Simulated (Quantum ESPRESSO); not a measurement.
Consider ScAg (Pm-3m).

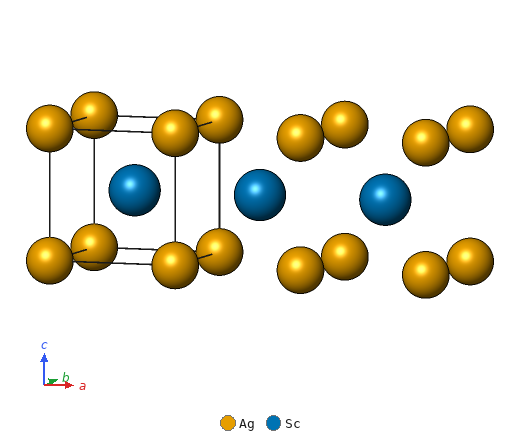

The structure (silver orange, scandium blue). 3×1×1 cells are drawn. Some periodic images of atoms are drawn too.

```
CELL_PARAMETERS angstrom
3.41200 0.00000 0.00000
0.00000 3.41200 0.00000
0.00000 0.00000 3.41200
ATOMIC_POSITIONS crystal
Ag 0.00000 0.00000 0.00000
Sc 0.50000 0.50000 0.50000
```

Absorber: atom 1, with 8 Sc at 2.95 Å and 6 Ag at 3.41 Å (cube and octahedron, as in bcc, site symmetry m-3m). Method: Quantum ESPRESSO XSpectra, PBEsol, excited-electron core hole (neutral cell), 8-atom cell with 5.9 Å between holes, 5×5×5 k points, dipole transitions, Lorentzian half width 3.38 eV (not a setting of the program: the run's 0.4 eV curve was folded afterwards with a further Lorentzian).

Q: What does the Ag K edge look like?

Main maxima up to 30 eV above the zero (height): 11.0 eV (1.22) and 28.4 eV (1.48). A K edge sees empty p states on the absorber. 

The Ag K spectrum (energy from the energy zero of the input (xe0, at the border of filled and empty states); intensity scaled to a mean of 1 over the first 20 eV; folded afterwards to Lorentzian half width 3.38 eV; the points at xe0, where the cut of filled states can leave a spike, are interpolated):

```tsv
E (eV)	intensity
-2.0	0.29
-0.5	0.39
1.0	0.49
2.5	0.59
4.0	0.71
5.5	0.86
7.0	1.02
8.5	1.15
10.0	1.21
11.5	1.22
13.0	1.19
14.5	1.15
16.0	1.13
17.5	1.14
19.0	1.19
20.5	1.24
22.0	1.29
23.5	1.34
25.0	1.40
26.5	1.45
28.0	1.48
29.5	1.47
31.0	1.44
```

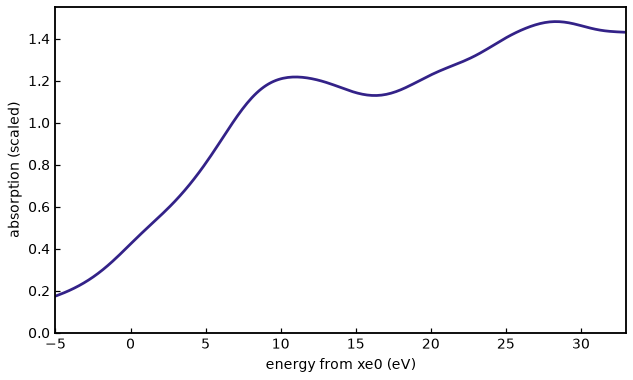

The Ag K edge.

The holes are only 5.9 Å apart, so the shape is probably not converged with cell size; no larger cell was run here. Lifetime broadening is put in by hand, and intensities beyond about 20 eV depend on it and on the partial waves. The structure is a published determination, not relaxed.

Measured cost of this study's runs, whether or not they are used above (PBEsol, ScAg, cutoff 50 Ry), all on 4 MPI ranks of Intel Xeon 6975P-C (Granite Rapids), shared host:

| program | run | atoms | k-mesh | core hole | wall time |
| --- | --- | --- | --- | --- | --- |
| Quantum ESPRESSO's pw.x | SCF | 2 | 8×8×8 | – | 9.2 s |
| Quantum ESPRESSO's pw.x | SCF | 8 | 5×5×5 | XCH | 49 s |
| Quantum ESPRESSO's xspectra.x | absorption spectrum | 8 | 5×5×5 | XCH | 1.9 min |

Each time is that of one step. Some steps read the files of earlier runs, which need not all be listed here.

[Banner, clock and machine lines of the logs are left out without a mark of their own.]

[Logs are printed without paths, hosts, clocks, repeated set-up lines and the standing remarks that a program may print on its own settings, such as how far it seeks lower states.]

[Hosts, paths, dates, database ids (printed as entryN), source tags and the programs' standing remarks are cut or masked in the printed files.]

[Lists of maxima count a maximum above −3 eV only where it reaches 4 % of the highest in the window and stands out from its surroundings by 2 % of it (1.5 % where it reaches 55 %); shoulders and weaker maxima are passed over, and of the rest the first, up to two pre-edge ones and the few strongest are named.]

[This study's Quantum ESPRESSO runs used version 7.5.]
